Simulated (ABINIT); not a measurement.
# AlP (P6_3mc): G0W0 in ABINIT against the screening cutoff in the self-energy

Wanted: the cheapest screening cutoff in the self-energy that holds the gap of AlP (P6_3mc).

Main program and level: ABINIT 10.8.3; LDA and many-body steps on it, plane waves.

### 1. The structure

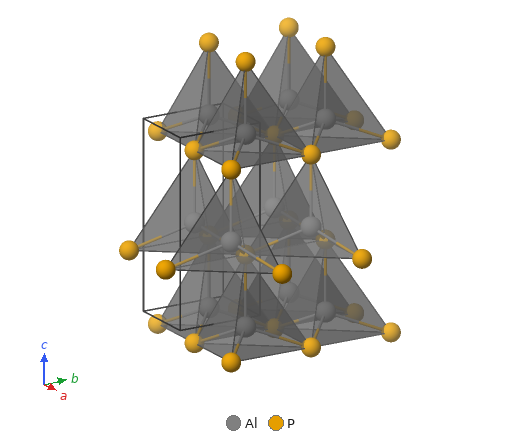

The cell as given, slightly off an axis (aluminium grey, phosphorus orange). 2×2×1 cells are drawn. Some periodic images of atoms are drawn too.

The cell and positions are those that the Materials Project relaxed with its own functionals (PBE, PBE+U or r2SCAN), kept fixed. This is not the form that AlP usually takes at ambient conditions.

### 2. Screening, 3×3×2 mesh, 194 bands, screening to 176.9 eV

This step: ABINIT 10.8.3; RPA screening on LDA, plane waves, norm-conserving pseudopotentials.

The RPA dielectric matrix is built and inverted for each q.

The input, run.abi:

```
acell 3*1.0 Angstrom
rprim 
  3.863482788917 0.000000000021 0.000000000000
  -1.931741394477 3.345874242275 0.000000000000
  0.000000000000 0.000000000000 6.341443150000
ntypat 2
znucl 13 15
natom 4
typat 1 1 2 2
xred 
  0.333333333333 0.666666666667 0.000069000000
  0.666666666667 0.333333333333 0.500069000000
  0.333333333333 0.666666666667 0.374931000000
  0.666666666667 0.333333333333 0.874931000000
pp_dirpath "pseudos"
pseudos "Al.upf, P.upf"
ecut 18
ngkpt 3 3 2
nshiftk 1
shiftk 0 0 0
kptopt 1
chksymbreak 0
istwfk *1
occopt 1
irdwfk 1
optdriver 3
nband 194
ecuteps 6.5
inclvkb 2
awtr 1
symchi 1
indata_prefix "in"
outdata_prefix "out"
tmpdata_prefix "tmp"
```

Launch:

```bash
$ OMP_NUM_THREADS=1 mpirun -n 4 abinit run.abi > log
```

Output:

```text
.Version 10.8.3 of ABINIT. v10.8.2 released Aug 2026.

 Symmetries : space group P6_3 m c (#186); Bravais hP (primitive hexag.)
[... echo of the input left out ...]
== DATASET  1 ==================================================================
-   mpi_nproc: 4, omp_nthreads: 1 (-1 if OMP is not activated)

--- !DatasetInfo
iteration_state: {dtset: 1, }
dimensions: {natom: 4, nkpt: 6, mband: 194, nsppol: 1, nspinor: 1, nspden: 1, mpw: 2040, }
cutoff_energies: {ecut:  18.0, pawecutdg:  -1.0, }
electrons: {nelect:   1.60000000E+01, charge:   0.00000000E+00, occopt:   1.00000000E+00, tsmear:   1.00000000E-02, }

 SCREENING: Calculation of the susceptibility and dielectric matrices

 Based on a program developped by R.W. Godby, V. Olevano, G. Onida, and L. Reining.
 Incorporated in ABINIT by V. Olevano, G.-M. Rignanese, and M. Torrent.
.Using double precision arithmetic ; gwpc =  8

[... cell and pseudopotentials left out ...]
--------------------------------------------------------------------------------

 ==== K-mesh for the wavefunctions ====
 Number of points in the irreducible wedge :     6
[... list of points left out ...]
 Together with 12 symmetry operations and time-reversal symmetry
 yields    18 points in the full Brillouin Zone.

 ==== Q-mesh for the screening function ====
 Number of points in the irreducible wedge :     6
[... list of points left out ...]
 Together with 12 symmetry operations and time-reversal symmetry
 yields    18 points in the full Brillouin Zone.

 setmesh: FFT mesh size selected  =    20x   20x   40
          total number of points  =        16000

 vcoul_init : cutoff-mode = AUXILIARY_FUNCTION
 q-points for optical limit:   1
     1)      0.000010    0.000020    0.000030

- screening: taking advantage of time-reversal symmetry
- Maximum band index for partially occupied states nbvw = 8
- Remaining bands to be divided among processors   nbcw = 186
- Number of bands treated by each node ~46

 Number of electrons calculated from density =   16.0000; Expected =   16.0000
 average of density, n =  0.028923
 r_s =    2.0209
 omega_plasma =   16.4051 [eV]

 calculating chi0 at frequencies [eV] :
  1    0.000000E+00    0.000000E+00
  2    0.000000E+00    1.640510E+01

--------------------------------------------------------------------------------
  q-point number  1        q = ( 0.000000, 0.000000, 0.000000) [r.l.u.]
--------------------------------------------------------------------------------
[... chi0 elements left out ...]
 For q-point:  0.000010 0.000020 0.000030
  dielectric constant =  11.8818
  dielectric constant without local fields =  13.5860

  Average fulfillment of the sum rule on Im[epsilon] for q-point    1 :     88.71  [%]
[... wings left out ...]
  q-point number  2        q = ( 0.333333, 0.000000, 0.000000) [r.l.u.]
--------------------------------------------------------------------------------
[... chi0 elements left out ...]
  Average fulfillment of the sum rule on Im[epsilon] for q-point    2 :     89.86  [%]

 [... 4 further q-points ...]
```

Run time: 14 s. Hardware: 4 MPI ranks of Arm Neoverse V2, shared host; peak memory 0.63 GiB.

Numbers from this step:

```yaml
eps_infinity_with_local_fields_on_this_mesh_along_the_program_s_q_direction: 11.88
the_same_without_local_fields: 13.59
plasma_frequency: 16.41 eV
plane_waves_in_the_screening_matrix: 427
```

Local fields lower ε∞ by 13 %. On a Γ-centred mesh this coarse the value itself is usually too large, while a short band sum pulls it down.

### 3. 0.7 Ha

This step: G0W0 on LDA, plane waves, norm-conserving pseudopotentials.

run.abi: that of step 2 with these lines changed.

```diff
@@ -25,8 +25,17 @@
 irdwfk 1
-optdriver 3
+optdriver 4
 nband 194
-ecuteps 6.5
-inclvkb 2
-awtr 1
-symchi 1
+gwcalctyp 0
+ecutsigx 18
+symsigma 1
+nkptgw 2
+kptgw 
+  0.0000000000 0.0000000000 0.0000000000
+  0.3333333333 0.3333333333 0.0000000000
+bdgw 
+  7 10
+  6 11
+ecuteps 0.7
+irdscr 1
+ppmodel 1
 indata_prefix "in"
```

Output:

```text
.Version 10.8.3 of ABINIT. v10.8.2 released Aug 2026.

 Symmetries : space group P6_3 m c (#186); Bravais hP (primitive hexag.)
[... echo of the input left out ...]
== DATASET  1 ==================================================================
-   mpi_nproc: 4, omp_nthreads: 1 (-1 if OMP is not activated)

--- !DatasetInfo
iteration_state: {dtset: 1, }
dimensions: {natom: 4, nkpt: 6, mband: 194, nsppol: 1, nspinor: 1, nspden: 1, mpw: 2040, }
cutoff_energies: {ecut:  18.0, pawecutdg:  -1.0, }
electrons: {nelect:   1.60000000E+01, charge:   0.00000000E+00, occopt:   1.00000000E+00, tsmear:   1.00000000E-02, }

 SIGMA: Calculation of the GW corrections

 Based on a program developped by R.W. Godby, V. Olevano, G. Onida, and L. Reining.
 Incorporated in ABINIT by V. Olevano, G.-M. Rignanese, and M. Torrent.
.Using double precision arithmetic ; gwpc =  8

[... cell and pseudopotentials left out ...]
--------------------------------------------------------------------------------

 ==== K-mesh for the wavefunctions ====
 Number of points in the irreducible wedge :     6
[... list of points left out ...]
 Together with 12 symmetry operations and time-reversal symmetry
 yields    18 points in the full Brillouin Zone.

 ==== Q-mesh for screening function ====
 Number of points in the irreducible wedge :     6
[... list of points left out ...]
 Together with 12 symmetry operations and time-reversal symmetry
 yields    18 points in the full Brillouin Zone.

 vcoul_init : cutoff-mode = AUXILIARY_FUNCTION
 q-points for optical limit:   1
     1)      0.000010    0.000020    0.000030
 setmesh: FFT mesh size selected  =    27x   27x   48
          total number of points  =        34992

 Number of electrons calculated from density =   16.0000; Expected =   16.0000
 average of density, n =  0.028923
 r_s =    2.0209
 omega_plasma =   16.4051 [eV]

 === KS Band Gaps ===
  >>>> For spin  1
   Minimum direct gap =   2.2566 [eV], located at k-point      :   0.0000  0.0000  0.0000
   Fundamental gap    =   2.1020 [eV], Top of valence bands at :   0.0000  0.0000  0.0000
                                       Bottom of conduction at :   0.3333  0.3333  0.0000
 SIGMA fundamental parameters:
 PLASMON POLE MODEL  1
 number of plane-waves for SigmaX                 1985
 number of plane-waves for SigmaC and W             23
 number of plane-waves for wavefunctions          1985
 number of bands                                   194
 number of independent spin polarizations            1
 number of spinorial components                      1
 number of k-points in IBZ                           6
 number of q-points in IBZ                           6
 number of symmetry operations                      12
 number of k-points in BZ                           18
 number of q-points in BZ                           18
 number of frequencies for dSigma/dE                 9
 frequency step for dSigma/dE [eV]                0.25
 number of omega for Sigma on real axis              0
 max omega for Sigma on real axis  [eV]           0.00
 zcut for avoiding poles [eV]                     0.10

 EPSILON^-1 parameters (SCR file):
 dimension of the eps^-1 matrix on file            427
 dimension of the eps^-1 matrix used                23
 number of plane-waves for wavefunctions          1985
 number of bands                                   194
 number of q-points in IBZ                           6
 number of frequencies                               2
 number of real frequencies                          1
 number of imag frequencies                          1

 matrix elements of self-energy operator (all in [eV])

 Perturbative Calculation

--- !SelfEnergy_ee
iteration_state: {dtset: 1, }
kpoint     : [   0.000,    0.000,    0.000, ]
spin       : 1
KS_gap     :    2.257
QP_gap     :    3.028
Delta_QP_KS:    0.771
data: !SigmaeeData |
     Band     E0 <VxcDFT>   SigX SigC(E0)      Z dSigC/dE  Sig(E)    E-E0       E
        7   4.125 -11.863 -14.118   2.193   0.793  -0.261 -11.912  -0.049   4.076
        8   4.125 -11.863 -14.118   2.193   0.793  -0.261 -11.912  -0.049   4.076
        9   6.382  -9.607  -5.102  -3.603   0.800  -0.250  -8.885   0.722   7.104
       10   7.173 -10.176  -5.506  -3.798   0.800  -0.251  -9.478   0.698   7.871

--- !SelfEnergy_ee
iteration_state: {dtset: 1, }
kpoint     : [   0.333,    0.333,    0.000, ]
spin       : 1
KS_gap     :    4.560
QP_gap     :    5.267
Delta_QP_KS:    0.707
data: !SigmaeeData |
     Band     E0 <VxcDFT>   SigX SigC(E0)      Z dSigC/dE  Sig(E)    E-E0       E
        6   1.501 -10.566 -13.352   2.519   0.776  -0.289 -10.773  -0.207   1.294
        7   1.501 -10.566 -13.352   2.519   0.776  -0.289 -10.773  -0.207   1.294
        8   1.667 -10.640 -13.428   2.502   0.779  -0.284 -10.863  -0.223   1.444
        9   6.227  -8.291  -4.201  -3.488   0.804  -0.243  -7.807   0.484   6.711
       10  10.133 -10.702  -5.455  -4.083   0.784  -0.276  -9.790   0.912  11.045
       11  10.133 -10.702  -5.455  -4.083   0.784  -0.276  -9.790   0.912  11.045

== END DATASET(S) ==============================================================
================================================================================

 -outvars: echo values of variables after computation  --------
           etotal      0.0000000000E+00
            nband         194
             nkpt           6
          spgroup         186
 [... the other variables as echoed above ...]

 Calculation completed.
```

It took 2.4 s on 4 MPI ranks; peak memory 0.12 GiB; 9.1 s of CPU time.

Numbers from this step:

```yaml
g0w0_gap_on_the_points_computed: 2.635 eV
starting_gap_on_the_mesh: 2.102 eV
k_of_the_valence_top: 0, 0, 0
k_of_the_conduction_bottom: 0.3333, 0.3333, 0
z_at_the_valence_top: 0.793
z_at_the_conduction_bottom: 0.804
least_direct_g0w0_gap_on_the_computed_points: 3.028 eV
```

### 4. 1.3 Ha

run.abi: that of step 3 with these lines changed.

```diff
@@ -37,3 +37,3 @@
   6 11
-ecuteps 0.7
+ecuteps 1.3
 irdscr 1
```

Output:

```text
.Version 10.8.3 of ABINIT. v10.8.2 released Aug 2026.

 Symmetries : space group P6_3 m c (#186); Bravais hP (primitive hexag.)
[... echo of the input left out ...]
== DATASET  1 ==================================================================
-   mpi_nproc: 4, omp_nthreads: 1 (-1 if OMP is not activated)

--- !DatasetInfo
iteration_state: {dtset: 1, }
dimensions: {natom: 4, nkpt: 6, mband: 194, nsppol: 1, nspinor: 1, nspden: 1, mpw: 2040, }
cutoff_energies: {ecut:  18.0, pawecutdg:  -1.0, }
electrons: {nelect:   1.60000000E+01, charge:   0.00000000E+00, occopt:   1.00000000E+00, tsmear:   1.00000000E-02, }

 SIGMA: Calculation of the GW corrections

 Based on a program developped by R.W. Godby, V. Olevano, G. Onida, and L. Reining.
 Incorporated in ABINIT by V. Olevano, G.-M. Rignanese, and M. Torrent.
.Using double precision arithmetic ; gwpc =  8

[... cell and pseudopotentials left out ...]
--------------------------------------------------------------------------------

 ==== K-mesh for the wavefunctions ====
 Number of points in the irreducible wedge :     6
[... list of points left out ...]
 Together with 12 symmetry operations and time-reversal symmetry
 yields    18 points in the full Brillouin Zone.

 ==== Q-mesh for screening function ====
 Number of points in the irreducible wedge :     6
[... list of points left out ...]
 Together with 12 symmetry operations and time-reversal symmetry
 yields    18 points in the full Brillouin Zone.

 vcoul_init : cutoff-mode = AUXILIARY_FUNCTION
 q-points for optical limit:   1
     1)      0.000010    0.000020    0.000030
 setmesh: FFT mesh size selected  =    27x   27x   48
          total number of points  =        34992

 Number of electrons calculated from density =   16.0000; Expected =   16.0000
[...]
number of omega for Sigma on real axis              0
 max omega for Sigma on real axis  [eV]           0.00
 zcut for avoiding poles [eV]                     0.10

 EPSILON^-1 parameters (SCR file):
 dimension of the eps^-1 matrix on file            427
 dimension of the eps^-1 matrix used                37
 number of plane-waves for wavefunctions          1985
 number of bands                                   194
 number of q-points in IBZ                           6
 number of frequencies                               2
 number of real frequencies                          1
 number of imag frequencies                          1

 matrix elements of self-energy operator (all in [eV])

 Perturbative Calculation

--- !SelfEnergy_ee
iteration_state: {dtset: 1, }
kpoint     : [   0.000,    0.000,    0.000, ]
spin       : 1
KS_gap     :    2.257
QP_gap     :    3.006
Delta_QP_KS:    0.750
data: !SigmaeeData |
     Band     E0 <VxcDFT>   SigX SigC(E0)      Z dSigC/dE  Sig(E)    E-E0       E
        7   4.125 -11.863 -14.118   2.043   0.783  -0.277 -12.029  -0.166   3.959
        8   4.125 -11.863 -14.118   2.043   0.783  -0.277 -12.029  -0.166   3.959
        9   6.382  -9.607  -5.102  -3.770   0.794  -0.260  -9.023   0.584   6.965
[...]
--- !SelfEnergy_ee
iteration_state: {dtset: 1, }
kpoint     : [   0.333,    0.333,    0.000, ]
spin       : 1
KS_gap     :    4.560
QP_gap     :    5.273
Delta_QP_KS:    0.713
data: !SigmaeeData |
     Band     E0 <VxcDFT>   SigX SigC(E0)      Z dSigC/dE  Sig(E)    E-E0       E
[...]
10  10.133 -10.702  -5.455  -4.247   0.776  -0.289  -9.926   0.776  10.909
       11  10.133 -10.702  -5.455  -4.247   0.776  -0.289  -9.926   0.776  10.909

== END DATASET(S) ==============================================================
================================================================================

 -outvars: echo values of variables after computation  --------
           etotal      0.0000000000E+00
            nband         194
             nkpt           6
          spgroup         186
 [... the other variables as echoed above ...]

 Calculation completed.
```

Elapsed: 2.3 s, on 4 MPI ranks; peak memory 0.11 GiB; 9 s of CPU time.

Numbers from this step:

- G0W0 gap on the points computed: 2.663 eV
- starting gap on the mesh: 2.102 eV
- k of the valence top: 0, 0, 0
- k of the conduction bottom: 0.3333, 0.3333, 0
- Z at the valence top: 0.783
- Z at the conduction bottom: 0.801
- least direct G0W0 gap on the computed points: 3.006 eV

### 5. 2.3 Ha

The self-energy is evaluated for the states that the input lists, and the levels follow from it, in one-shot runs by the linearised quasiparticle equation.

run.abi: that of step 4 with these lines changed.

```diff
@@ -37,3 +37,3 @@
   6 11
-ecuteps 1.3
+ecuteps 2.3
 irdscr 1
```

Output:

```text
.Version 10.8.3 of ABINIT. v10.8.2 released Aug 2026.

 Symmetries : space group P6_3 m c (#186); Bravais hP (primitive hexag.)
[... echo of the input left out ...]
== DATASET  1 ==================================================================
-   mpi_nproc: 4, omp_nthreads: 1 (-1 if OMP is not activated)

--- !DatasetInfo
iteration_state: {dtset: 1, }
dimensions: {natom: 4, nkpt: 6, mband: 194, nsppol: 1, nspinor: 1, nspden: 1, mpw: 2040, }
cutoff_energies: {ecut:  18.0, pawecutdg:  -1.0, }
[...]
Band     E0 <VxcDFT>   SigX SigC(E0)      Z dSigC/dE  Sig(E)    E-E0       E
[...]
10  10.133 -10.702  -5.455  -4.627   0.766  -0.306 -10.228   0.474  10.607
       11  10.133 -10.702  -5.455  -4.627   0.766  -0.306 -10.228   0.474  10.607

== END DATASET(S) ==============================================================
================================================================================

 -outvars: echo values of variables after computation  --------
           etotal      0.0000000000E+00
            nband         194
             nkpt           6
          spgroup         186
 [... the other variables as echoed above ...]

 Calculation completed.
```

Elapsed: 3.5 s, on 4 MPI ranks; peak memory 0.48 GiB.

Numbers from this step:

* G0W0 gap on the points computed: 2.816 eV
* starting gap on the mesh: 2.102 eV
* k of the valence top: 0, 0, 0
* k of the conduction bottom: 0.3333, 0.3333, 0
* least direct G0W0 gap on the computed points: 3.128 eV

The gap on the mesh goes from 2.10 eV to 2.82 eV, a correction of +0.71 eV.

[end of part 1 of 2]

[Paths, hosts, dates, memory and timing lines, banners, echoed tables and standing remarks are left out of the program output.]

[Logs are printed without paths, hosts, clocks, repeated set-up lines and the standing remarks that a program may print on its own settings, such as how far it seeks lower states.]

[Runs of the session that timed out or met a known fault of the program may be left out.]

[Hosts, paths, dates, database ids (printed as entryN), source tags and the programs' standing remarks are cut or masked in the printed files.]

[G0W0 gaps are taken among the corrected bands and points alone; a level outside them can change the order at an edge.]

[Where the unnamed code stands beside ABINIT at settings called matched, ABINIT's density can come from a denser mesh and the files from another edition; pairs whose starting gaps differed by over 0.03 eV were left out, so agreement reads better than it is.]
